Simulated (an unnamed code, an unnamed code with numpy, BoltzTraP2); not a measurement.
# SrGaGeH: hole mobility, acoustic against temperature, fitted and tested on a withheld row

System: SrGaGeH, 1 Sr, 1 Ga, 1 Ge and 1 H in the cell, space group P3m1. Cell as run: a = 4.152, b = 4.152, c = 4.784 Å, angles 90.0, 90.0, 120.0°, 4 atoms. From the study “SrGaGeH: polar coupling, polarons and model mobilities”.

Method: DFT LDA, scalar-relativistic, plane waves, PAW (unnamed code). Settings shared by all rows: cutoff 420 eV. The relaxation-time mobilities include in-scattering, computed again from the inputs after a first pass without it. The continuum model cannot tell whether a carrier traps itself on a few atoms, as holes do in many halides and oxides. Two models stand side by side: the polaron model dresses the carrier and counts polar modes alone, while the relaxation-time model keeps the bare mass and adds acoustic and impurity scattering, so their mobilities need not agree. Hellwarth's formula also reads low where kT is well under the phonon energy, by about 3kT/2ħω. These are closed-form models on parabolic, isotropic bands, good for trends.

Models at n = N_ionised = 1e16 cm^-3; no intervalley or optical deformation scattering.

Results; the value marked ? is withheld:

```csv
temperature (K),"hole mobility, acoustic (cm²/Vs)"
100,393000
150,215000
200,139000
300,75900
400,?
500,35300
700,21300
```

Choose a law, fit it, and give the withheld hole mobility, acoustic (temperature = 400 K).

**Law.** Phonon-limited mobilities often follow a power of the temperature over a limited range, a straight line of ln μ against ln T. Only rows from 200 K up are used. In symbols, ln μ = c0 + c1 ln T, with hole mobility, acoustic in cm²/Vs.

**Fit.** Least squares on 4 rows: the means are 5.94195 for ln T and 10.8794 for ln μ; the sums about the means are Sxx = 0.916402 and Sxy = -1.3722. So c1 = Sxy/Sxx = -1.4974 and c0 = 10.8794 − c1 × 5.94195 = 19.777.

```csv
temperature (K),ln T,ln μ,computed,fit,computed − fit
200,5.2983,11.8422,139000,139152.5,-152.5
300,5.7038,11.2372,75900,75820.9,79.1
500,6.2146,10.4716,35300,35286.6,13.4
700,6.5511,9.9665,21300,21319.6,-19.6
```

The exponent is c1 = -1.5, so μ goes as T^-1.5 over this range. This recovers the T^(−3/2) law that the deformation-potential formula has built in.

**Prediction.** At temperature = 400 K, ln T = 5.9915, the fit gives ln μ = 10.8053, so the law predicts 49282.7 cm²/Vs. The computed value is 49300 cm²/Vs, 17.3 above the prediction (under 0.1 % of it). The row lies between fitted rows, so this is an interpolation.

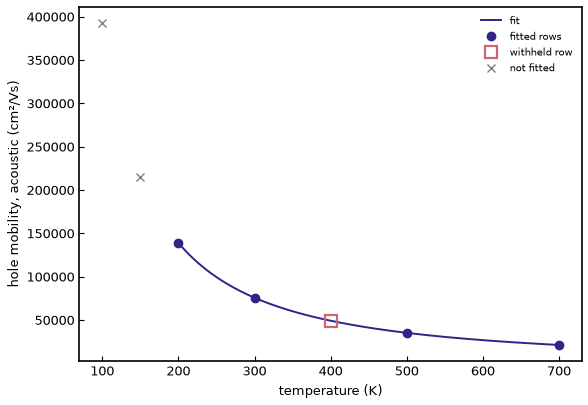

The rows, the fitted law and the withheld row.

Wall times in the study that this comes from, which may hold more runs than are used here (LDA, SrGaGeH, 4 atoms), all on 2 threads of Arm Neoverse V2, shared host:

| program | run | k-mesh | cutoff | dense mesh | runs | wall time |
| --- | --- | --- | --- | --- | --- | --- |
| unnamed code | SCF | 6×6×4 | 420 eV | – | 1 | 2.1 s |
| unnamed code | cell relaxation | 9×9×8 | 420 eV | – | 1 | 66 s |
| unnamed code | cell relaxation | 12×12×8 | 420 eV | – | 2 | 24 to 50 s each |
| unnamed code | SCF, dense-mesh levels and bands, from a saved state | 12×12×8 | 420 eV | 18×18×12 | 1 | 40 s |
| unnamed code | SCF and states at listed k-points, from a saved state | 12×12×8 | 420 eV | – | 1 | 25 s |
| BoltzTraP2 | BoltzTraP2 interpolation and integration | – | – | 18×18×12 | 1 | 5.9 s |
| unnamed code | relaxation of atoms and states at listed k-points | 9×9×6 | 420 eV | – | 6 | 27 to 61 s each |
| unnamed code | DFPT phonons | 12×12×8 | 420 eV | – | 1 | 7.2 min |

[Launcher and loader lines and one remark on files are left out of these logs.]

[Logs are printed without paths, hosts, clocks, repeated set-up lines and the standing remarks that a program may print on its own settings, such as how far it seeks lower states.]

[Hosts, paths, dates, database ids (printed as entryN), source tags and the programs' standing remarks are cut or masked in the printed files.]
